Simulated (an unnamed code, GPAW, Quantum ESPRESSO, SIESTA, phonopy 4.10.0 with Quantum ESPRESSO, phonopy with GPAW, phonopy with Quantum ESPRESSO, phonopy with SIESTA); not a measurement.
**CaS (Oldhamite): frozen phonons in the unit cell**

Aim: the zone-centre modes of CaS (Oldhamite) from the forces on displaced atoms, in more than one program.

Program: Quantum ESPRESSO 7.5. Level of theory: DFT LDA, scalar-relativistic, plane waves, JTH PAW pseudopotentials (first level). Results are calculated unless marked as measured.

The database entry behind the starting cell differs from later determinations by our own check (0.1 to 0.3 % short, probably kX units), so it need not match the best structure at ambient conditions.

### Step 1. Starting point

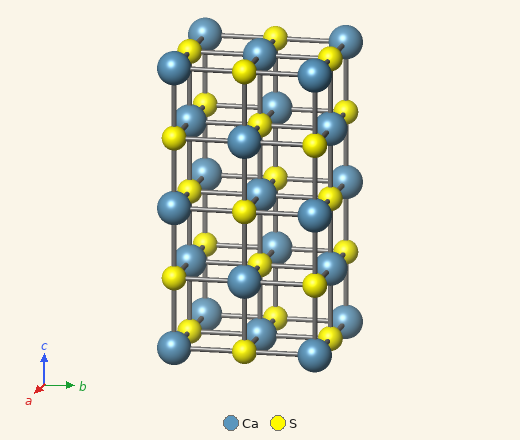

Start, viewed slightly off an axis; calcium blue, sulfur yellow. 1×1×2 cells are drawn. This picture shows the conventional cell, with its axes. Some periodic images of atoms are drawn too.

### Step 2. A first look

A cheap run with smearing and empty bands tells whether the crystal has a gap, which sets the smearing width and the k meshes later on.

This step: DFT LDA, scalar-relativistic, plane waves, PAW; PAW set soft_1 (unnamed code).

input.yaml

```yaml
crystal:
  lattice:
    - [0.0, 2.843, 2.843]
    - [2.843, 0.0, 2.843]
    - [2.843, 2.843, 0.0]
  atoms:
    - { symbol: Ca, position: [0.0, 0.0, 0.0] }
    - { symbol: S, position: [0.5, 0.5, 0.5] }
kpoints:
  mp_grid: { grid: [6, 6, 6] }
hamiltonian:
  xc: lda
  pseudopotentials: { kind: paw, paw: { folder: soft_1 }, xc_functional: pbe }
scf:
  occupations: { method: gaussian, width: 0.1 }
output:
  forces: true
  stress: true
  eigenvalues: true
```

Run with:

```sh
$ dft run input.yaml --threads 4 --pin off --max-ram 9216MiB --backend cpu --events-out ev --progress --plain --runs-dir out
```

Numbers of over 12 decimals in the logs are rounded to 6 here.

The program printed:

```text
Engine: dft, aarch64-unknown-linux-gnu
Pseudopotentials: kind: paw
Pseudopotential: Ca, paw, valence charge 10, recommended cutoff 420 eV (normal), soft_1/Ca.paw
Pseudopotential: S, paw, valence charge 6, recommended cutoff 420 eV (normal), soft_1/S.paw
Functional definition: SPW92
  exchange = slater_x
  correlation = pw_c
Crystal: 2 atoms, lattice volume = 45.958 Å³
Basis set: ecut = 420 eV, 893 PW (Γ)
Bands: 12, of which v1, the nominal top of the filled ones, is band 8 counted from 1 (7 counted from 0)
Symmetry: 48 space group operations
Space group: Fm-3m (ITA 225), of the structure as read, at distance tolerance 3.6e-5 Å
k-points: 16 of 216
Non-local potential: Ca, projectors of the file, l = 0: 3, l = 1: 2, l = 2: 2
Non-local potential: S, projectors of the file, l = 0: 2, l = 1: 2, l = 2: 1
PAW form: soft (Blöchl's): semilocal exchange-correlation on the pseudo side does not see the compensation charge
[...]
E_ewald      = -955.134092
  E_core_change = 0.436364  (= ΣΔE_core)
  E_smearing   = -0.000000  (= −TS)
  E_closure    = 0.000000  (closes the sum)
  Σ components = -2646.665095   (vs F -2646.665095, Δ=0.00e0)
--- Forces (eV/Å), atoms counted from 1 ---
  atom   1  Ca    -0.00000000     0.00000000    -0.00000000
  atom   2  S      0.00000000    -0.00000000     0.00000000
  max |Σ_I F_I| component: 3.65e-30 eV/Å
--- Stress (GPa, compression-positive) ---
       -3.851671      -0.000000      -0.000000
       -0.000000      -3.851671       0.000000
       -0.000000      -0.000000      -3.851671
  P = ⅓ Tr σ = -3.8517 GPa (-38.517 kbar)
--- Band table (eV; the first three rows and the last of 16) ---
  k-point 0: bands = [... 4 lower, -5.5161, 5.8038, 5.8038, 5.8038, 9.7054, 9.7675, 9.7675, 9.7675]
  k-point 1: bands = [... 4 lower, -5.3237, 4.7124, 5.4189, 5.4189, 9.7702, 10.1627, 10.1627, 10.9813]
  k-point 2: bands = [... 4 lower, -4.9054, 3.2294, 4.8397, 4.8397, 10.1384, 11.1034, 11.1034, 12.3026]
  k-point 15: bands = [... 4 lower, -4.7831, 3.6903, 4.3537, 4.3756, 9.2877, 11.5364, 11.5431, 12.1925]
[key lines of the parts left out:]
SCF converged after 7 iterations
Free energy (F): -2646.665095 eV
Fermi energy:    6.872939 eV
```

Wall time 0.32 s (4 threads of Arm Neoverse V2, shared host); peak memory 0.25 GiB.

Worked out from the results:

- pressure: -3.852 GPa
- gap on the k-mesh: 2.138 eV
- volume per atom: 22.98 Å³

A gap of 2.1 eV opens on this mesh, so the crystal is taken as an insulator; the start stands at -3.9 GPa.

### Step 3. Relaxing the cell, Quantum ESPRESSO LDA

A level has its own equilibrium cell, which is sought here; levels that aren't relaxed below take the first one's cell. Plane waves with JTH PAW potentials: the basis doesn't move with the atoms and converges with the cutoff.

This step: DFT LDA, scalar-relativistic, plane waves, JTH PAW pseudopotentials (Quantum ESPRESSO 7.5).

relax.py

```python
import os
import numpy as np
from ase.io import read, write
from ase.calculators.espresso import Espresso, EspressoProfile
from ase.constraints import FixSymmetry
from ase.optimize import BFGS
from ase.filters import FrechetCellFilter

def calculator(label):
    return Espresso(profile=EspressoProfile(command='mpirun -n 4 pw.x -nk 4', pseudo_dir=os.path.abspath('pseudo')), directory=label,
                    pseudopotentials={'Ca': 'Ca.upf', 'S': 'S.upf'}, kpts=(8, 8, 8),
                    input_data=dict(ecutwfc=54.0, ecutrho=270.0, occupations='smearing', smearing='gaussian', degauss=0.002, conv_thr=1e-10,
                                    mixing_beta=0.7, electron_maxstep=200, tprnfor=True, tstress=True))

atoms = read('POSCAR')
atoms.set_constraint(FixSymmetry(atoms, symprec=1e-3))
atoms.calc = calculator('relax')
opt = BFGS(FrechetCellFilter(atoms), trajectory='relax.traj')
if not opt.run(fmax=0.002, steps=80):
    raise RuntimeError('relaxation not converged')
print('cell', atoms.cell.cellpar().round(4), 'volume per atom', round(atoms.get_volume() / len(atoms), 4))
```

POSCAR

```
Ca S 
 1.0000000000000000
     0.0000000000000000    2.8430000000000000    2.8430000000000000
     2.8430000000000000    0.0000000000000000    2.8430000000000000
     2.8430000000000000    2.8430000000000000    0.0000000000000000
 Ca  S  
   1   1
Direct
  0.0000000000000000  0.0000000000000000 -0.0000000000000000
  0.5000000000000000  0.5000000000000000  0.5000000000000000
```

Run with:

```sh
$ python relax.py
```

The program printed:

```text
[clock times left out]
Step          Energy          fmax
BFGS:    0    -2644.106053        0.556890
BFGS:    1    -2644.118067        0.461576
BFGS:    2    -2644.142541        0.036875
BFGS:    3    -2644.142747        0.002134
BFGS:    4    -2644.142737        0.000040
cell [ 3.9335  3.9335  3.9335 60.     60.     60.    ] volume per atom 21.5182
```

Step by step:

```tsv
step	energy less that of the first step (eV)	volume (Å³)
1	0.0000	45.96
2	-0.0120	45.41
3	-0.0365	42.86
4	-0.0367	43.05
5	-0.0367	43.04
```

```tsv
conventional cell, symmetrised	before	after	change
a (Å)	5.686	5.563	-2.2 %
b (Å)	5.686	5.563	-2.2 %
c (Å)	5.686	5.563	-2.2 %
volume (Å³/atom)	22.98	21.52	-6.4 %
```

Final coordinates:

```xyz
2
Lattice="0.0000 2.7814 2.7814 2.7814 0.0000 2.7814 2.7814 2.7814 0.0000" Properties=species:S:1:pos:R:3 pbc="T T T"
Ca    0.0000    0.0000    0.0000
S     2.7814    2.7814    2.7814
```

Numbers from this step:

| Item | Value |
| --- | --- |
| volume per atom | 21.52 Å³ |

The cutoff is raised for this step, since the stress converges more slowly than the forces and a low one would shrink the cell.

### Step 4. Forces on displaced atoms, Quantum ESPRESSO LDA (own cell)

At the zone centre all cells move alike, so single atoms of the unit cell are moved, by 0.02 Å along the few directions that symmetry leaves unlike.

forces.py

```python
import os
import numpy as np
from ase.io import read, write
from ase.calculators.espresso import Espresso, EspressoProfile
from glob import glob

def calculator(label):
    return Espresso(profile=EspressoProfile(command='mpirun -n 4 pw.x -nk 4', pseudo_dir=os.path.abspath('pseudo')), directory=label,
                    pseudopotentials={'Ca': 'Ca.upf', 'S': 'S.upf'}, kpts=(8, 8, 8),
                    input_data=dict(ecutwfc=40.0, ecutrho=200.0, occupations='smearing', smearing='gaussian', degauss=0.002, conv_thr=1e-10,
                                    mixing_beta=0.7, electron_maxstep=200, tprnfor=True, tstress=False))

forces = []
for name in sorted(glob('POSCAR-*')):
    atoms = read(name, format='vasp')
    atoms.calc = calculator(name.replace('POSCAR', 'disp'))
    forces.append(atoms.get_forces())
    print(name, 'energy', round(atoms.get_potential_energy(), 6), 'eV  largest force', round(float(abs(forces[-1]).max()), 5), 'eV/A', flush=True)
np.save('forces.npy', np.array(forces))
```

POSCAR

```
Ca S 
 1.0000000000000000
     0.0000000000000000    2.7814325000000015    2.7814325000000011
     2.7814325000000006    0.0000000000000000    2.7814325000000011
     2.7814325000000006    2.7814325000000020    0.0000000000000000
 Ca  S  
   1   1
Direct
  0.0000000000000000  0.0000000000000000  0.0000000000000000
  0.5000000000000001  0.4999999999999998  0.5000000000000000
```

displace.py

```python
import phonopy
from phonopy.interface.calculator import read_crystal_structure, write_supercells_with_displacements

cell, info = read_crystal_structure('POSCAR', interface_mode='vasp')
ph = phonopy.Phonopy(cell, supercell_matrix=[1, 1, 1], primitive_matrix='P')
ph.generate_displacements(distance=0.02)
write_supercells_with_displacements('vasp', ph.supercell, ph.supercells_with_displacements)
ph.save('phonopy_disp.yaml')
print(len(ph.supercells_with_displacements), 'displaced supercells of', len(ph.supercell), 'atoms')
```

Run with:

```sh
$ python displace.py
$ python forces.py
```

The program printed:

```text
POSCAR-001 energy -2644.138193 eV  largest force 0.0547 eV/A
POSCAR-002 energy -2644.138193 eV  largest force 0.0547 eV/A
```

The largest force component is 0.055 eV/Å. The forces are taken at 40 Ry, well under the cutoff of the relaxation, so they carry a larger basis error.

### Step 5. From forces to phonons, Quantum ESPRESSO LDA (own cell)

Forces over shifts give the constants, symmetry fills in the rest, and the drift of the forces is removed so that the acoustic modes vanish at Γ.

phonons.py

```python
import numpy as np
import phonopy

ph = phonopy.load('phonopy_disp.yaml', produce_fc=False, is_nac=False)
f = np.load('forces.npy')
ph.forces = f - f.mean(axis=1, keepdims=True)
ph.produce_force_constants()
ph.symmetrize_force_constants()
ph.run_qpoints([[0, 0, 0]])
print('THz', np.round(ph.qpoints.frequencies[0], 3))
ph.set_irreps([0, 0, 0], degeneracy_tolerance=0.05)
ph.show_irreps()
```

Run with:

```sh
$ python phonons.py
```

The program printed:

```text
THz [0.    0.    0.    7.285 7.285 7.285]

-------------------------------
  Irreducible representations
-------------------------------
q-point: [0. 0. 0.]
Point group: m-3m
Point group at q-point: m-3m

Original rotation matrices:

     1         2         3         4         5         6
 --------  --------  --------  --------  --------  --------
  1  0  0  -1  0  0   1  1  1  -1 -1 -1   0  1  0   0 -1  0
  0  1  0   0 -1  0   0  0 -1   0  0  1   1  0  0  -1  0  0
  0  0  1   0  0 -1  -1  0  0   1  0  0  -1 -1 -1   1  1  1

     7         8         9        10        11        12
 --------  --------  --------  --------  --------  --------
  0  0 -1   0  0  1  -1 -1 -1   1  1  1   0 -1  0   0  1  0
  1  1  1  -1 -1 -1   0  0  1   0  0 -1  -1  0  0   1  0  0
  0 -1  0   0  1  0   0  1  0   0 -1  0   0  0 -1   0  0  1

    13        14        15        16        17        18
 --------  --------  --------  --------  --------  --------
  0  0  1   0  0 -1  -1  0  0   1  0  0   0  0  1   0  0 -1
 -1 -1 -1   1  1  1   0 -1  0   0  1  0   1  0  0  -1  0  0
  1  0  0  -1  0  0   1  1  1  -1 -1 -1   0  1  0   0 -1  0

    19        20        21        22        23        24
 --------  --------  --------  --------  --------  --------
 -1  0  0   1  0  0  -1 -1 -1   1  1  1   0 -1  0   0  1  0
  1  1  1  -1 -1 -1   0  1  0   0 -1  0   0  0 -1   0  0  1
  0  0 -1   0  0  1   1  0  0  -1  0  0   1  1  1  -1 -1 -1

    25        26        27        28        29        30
 --------  --------  --------  --------  --------  --------
  0  1  0   0 -1  0   0  0 -1   0  0  1   1  0  0  -1  0  0
 -1 -1 -1   1  1  1   0 -1  0   0  1  0   0  0  1   0  0 -1
  0  0  1   0  0 -1  -1  0  0   1  0  0  -1 -1 -1   1  1  1

    31        32        33        34        35        36
 --------  --------  --------  --------  --------  --------
  1  1  1  -1 -1 -1   0  1  0   0 -1  0   0  0 -1   0  0  1
[...]
37        38        39        40        41        42
 --------  --------  --------  --------  --------  --------
[...]
43        44        45        46        47        48
 --------  --------  --------  --------  --------  --------
[...]
Transformation matrix:

 0.000  0.500  0.500
 0.500  0.000  0.500
 0.500  0.500  0.000

Rotation matrices after transformation matrix:

     E         i        C4        S4       C4^2       sgh
 --------  --------  --------  --------  --------  --------
[...]
C4        S4       C4^2       sgh       C2        sgd
 --------  --------  --------  --------  --------  --------
[...]
C4^2       sgh       C2        sgd       C3        S6
 --------  --------  --------  --------  --------  --------
[...]
C2        sgd       C3        S6        C4        S4
 --------  --------  --------  --------  --------  --------
[...]
C3        S6        C2        sgd       C3        S6
 --------  --------  --------  --------  --------  --------
[...]
C4        S4        C3        S6        C4        S4
 --------  --------  --------  --------  --------  --------
[...]
0  1  0   0 -1  0   0  0  1   0  0 -1   0  0  1   0  0 -1
  1  0  0  -1  0  0   1  0  0  -1  0  0   0 -1  0   0  1  0

    C3        S6        C2        sgd       C3        S6
 --------  --------  --------  --------  --------  --------
  0 -1  0   0  1  0  -1  0  0   1  0  0   0 -1  0   0  1  0
  0  0  1   0  0 -1   0  0  1   0  0 -1   0  0 -1   0  0  1
 -1  0  0   1  0  0   0  1  0   0 -1  0   1  0  0  -1  0  0

    C2        sgd       C3        S6        C4        S4
 --------  --------  --------  --------  --------  --------
 -1  0  0   1  0  0   0  1  0   0 -1  0   1  0  0  -1  0  0
  0  0 -1   0  0  1   0  0 -1   0  0  1   0  0 -1   0  0  1
  0 -1  0   0  1  0  -1  0  0   1  0  0   0  1  0   0 -1  0

Character table:

  1 (   0.000): T1u
    ( 3,   0.0) ( 3, 180.0) ( 1,   0.0) ( 1, 180.0) ( 1, 180.0) ( 1,   0.0)
    ( 1,   0.0) ( 1, 180.0) ( 1, 180.0) ( 1,   0.0) ( 1, 180.0) ( 1,   0.0)
    ( 1, 180.0) ( 1,   0.0) ( 1, 180.0) ( 1,   0.0) ( 0,   0.0) ( 0,   0.0)
    ( 1, 180.0) ( 1,   0.0) ( 0,   0.0) ( 0,   0.0) ( 1,   0.0) ( 1, 180.0)
    ( 0,   0.0) ( 0,   0.0) ( 1, 180.0) ( 1,   0.0) ( 0,   0.0) ( 0,   0.0)
    ( 1,   0.0) ( 1, 180.0) ( 0,   0.0) ( 0,   0.0) ( 1,   0.0) ( 1, 180.0)
    ( 0,   0.0) ( 0,   0.0) ( 1, 180.0) ( 1,   0.0) ( 0,   0.0) ( 0,   0.0)
    ( 1, 180.0) ( 1,   0.0) ( 0,   0.0) ( 0,   0.0) ( 1,   0.0) ( 1, 180.0)

  4 (   7.285): T1u
    ( 3,   0.0) ( 3, 180.0) ( 1,   0.0) ( 1, 180.0) ( 1, 180.0) ( 1,   0.0)
    ( 1,   0.0) ( 1, 180.0) ( 1, 180.0) ( 1,   0.0) ( 1, 180.0) ( 1,   0.0)
    ( 1, 180.0) ( 1,   0.0) ( 1, 180.0) ( 1,   0.0) ( 0,   0.0) ( 0,   0.0)
    ( 1, 180.0) ( 1,   0.0) ( 0,   0.0) ( 0,   0.0) ( 1,   0.0) ( 1, 180.0)
    ( 0,   0.0) ( 0,   0.0) ( 1, 180.0) ( 1,   0.0) ( 0,   0.0) ( 0,   0.0)
    ( 1,   0.0) ( 1, 180.0) ( 0,   0.0) ( 0,   0.0) ( 1,   0.0) ( 1, 180.0)
    ( 0,   0.0) ( 0,   0.0) ( 1, 180.0) ( 1,   0.0) ( 0,   0.0) ( 0,   0.0)
    ( 1, 180.0) ( 1,   0.0) ( 0,   0.0) ( 0,   0.0) ( 1,   0.0) ( 1, 180.0)
```

Worked out from the results:

| Item | Value |
| --- | --- |
| highest optical zone-centre mode (no LO-TO term) | 243.0 cm⁻¹ |
| lowest optical zone-centre mode | 243.0 cm⁻¹ |

No LO-TO term; unit eigenvectors of the mass-weighted matrix. The modes at Γ (shares of kinetic energy by element, %):

```tsv
mode	frequency (cm⁻¹)	symmetry	Ca %	S %
1	0.0	T1u	56	44
2	0.0	T1u	56	44
3	0.0	T1u	56	44
4	243.0	T1u	44	56
5	243.0	T1u	44	56
6	243.0	T1u	44	56
```

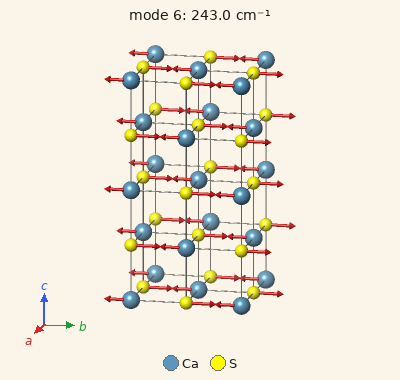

Displacement patterns of mode 6 at Γ; arrows are exaggerated. 1×1×2 conventional cells are drawn. Some periodic images of atoms are drawn too.

The lowest optical mode at Γ lies at 243 cm⁻¹.

### Step 6. Relaxing the cell, GPAW LDA

A level has its own equilibrium cell, which is sought here; levels that aren't relaxed below take the first one's cell. Plane waves don't move with the atoms and converge with the cutoff; the PAW setups add fixed atomic parts.

This step: DFT LDA, scalar-relativistic, plane waves, GPAW PAW setups (GPAW 26.7.0).

relax.py

```python
import os
import numpy as np
from ase.io import read, write
from gpaw import GPAW, PW, FermiDirac
from ase.constraints import FixSymmetry
from ase.optimize import BFGS
from ase.filters import FrechetCellFilter

def calculator(label):
    return GPAW(mode=PW(650), xc='LDA', kpts={'size': (8, 8, 8), 'gamma': True}, occupations=FermiDirac(0.01),
                convergence={'forces': 1e-4, 'density': 1e-7}, maxiter=200, txt=label + '.txt')

atoms = read('POSCAR')
atoms.set_constraint(FixSymmetry(atoms, symprec=1e-3))
atoms.calc = calculator('relax')
opt = BFGS(FrechetCellFilter(atoms), trajectory='relax.traj')
if not opt.run(fmax=0.002, steps=80):
    raise RuntimeError('relaxation not converged')
print('cell', atoms.cell.cellpar().round(4), 'volume per atom', round(atoms.get_volume() / len(atoms), 4))
```

POSCAR is that of step 4.

Run with:

```sh
$ mpirun -n 4 gpaw python relax.py
```

The program printed:

```text
[clock times left out]
Step          Energy          fmax
BFGS:    0      -11.542348        0.058721
BFGS:    1      -11.542507        0.047068
BFGS:    2      -11.542839        0.000329
cell [ 3.9419  3.9419  3.9419 60.     60.     60.    ] volume per atom 21.6551
cell [ 3.9419  3.9419  3.9419 60.     60.     60.    ] volume per atom 21.6551
cell [ 3.9419  3.9419  3.9419 60.     60.     60.    ] volume per atom 21.6551
cell [ 3.9419  3.9419  3.9419 60.     60.     60.    ] volume per atom 21.6551
```

Relaxation path:

```tsv
step	energy less that of the first step (eV)	volume (Å³)
1	0.0000	43.04
2	-0.0002	43.09
3	-0.0005	43.31
```

```tsv
conventional cell, symmetrised	before	after	change
a (Å)	5.563	5.575	+0.2 %
b (Å)	5.563	5.575	+0.2 %
c (Å)	5.563	5.575	+0.2 %
volume (Å³/atom)	21.52	21.66	+0.6 %
```

Final coordinates:

```
Ca S
1.0
     0.00000    2.78732    2.78732
     2.78732    0.00000    2.78732
     2.78732    2.78732    0.00000
Ca S
1 1
Direct
  0.00000 0.00000 0.00000
  0.50000 0.50000 0.50000
```

Worked out from the results:

```yaml
volume_per_atom: 21.66 Å³
```

Its volume is 0.6 % above that of the first level. The cutoff is raised for this step, since the stress converges more slowly than the forces and a low one would shrink the cell.

### Step 7. Forces on displaced atoms, GPAW LDA (own cell)

forces.py

```python
import os
import numpy as np
from ase.io import read, write
from gpaw import GPAW, PW, FermiDirac
from glob import glob
from ase.parallel import parprint, world

def calculator(label):
    return GPAW(mode=PW(600), xc='LDA', kpts={'size': (8, 8, 8), 'gamma': True}, occupations=FermiDirac(0.01),
                convergence={'forces': 1e-4, 'density': 1e-7}, maxiter=200, txt=label + '.txt')

forces = []
for name in sorted(glob('POSCAR-*')):
    atoms = read(name, format='vasp')
    atoms.calc = calculator(name.replace('POSCAR', 'disp'))
    forces.append(atoms.get_forces())
    parprint(name, 'energy', round(atoms.get_potential_energy(), 6), 'eV  largest force', round(float(abs(forces[-1]).max()), 5), 'eV/A', flush=True)
if world.rank == 0:
    np.save('forces.npy', np.array(forces))
```

POSCAR

```
Ca S 
 1.0000000000000000
     0.0000000000000000    2.7873175000000008    2.7873175000000003
     2.7873175000000003    0.0000000000000000    2.7873175000000003
     2.7873175000000003    2.7873175000000008    0.0000000000000000
 Ca  S  
   1   1
Direct
  0.0000000000000000  0.0000000000000000 -0.0000000000000000
  0.5000000000000000  0.5000000000000000  0.5000000000000000
```

displace.py is that of step 4.

Run with:

```sh
$ python displace.py
$ mpirun -n 4 gpaw python forces.py
```

The program printed:

```text
POSCAR-001 energy -11.539682 eV  largest force 0.05475 eV/A
POSCAR-002 energy -11.539682 eV  largest force 0.05475 eV/A
```

Numbers from this step:

```yaml
net_force_left_over_by_displaced_cell: 0, 0 eV/Å
```

The largest force component is 0.055 eV/Å.

(Continued in part 2 of 2.)

[Host names and launcher messages were left out of these logs when they were recorded.]

[Logs are printed without paths, hosts, clocks, repeated set-up lines and the standing remarks that a program may print on its own settings, such as how far it seeks lower states.]

[Hosts, paths, dates, database ids (printed as entryN), source tags and the programs' standing remarks are cut or masked in the printed files.]
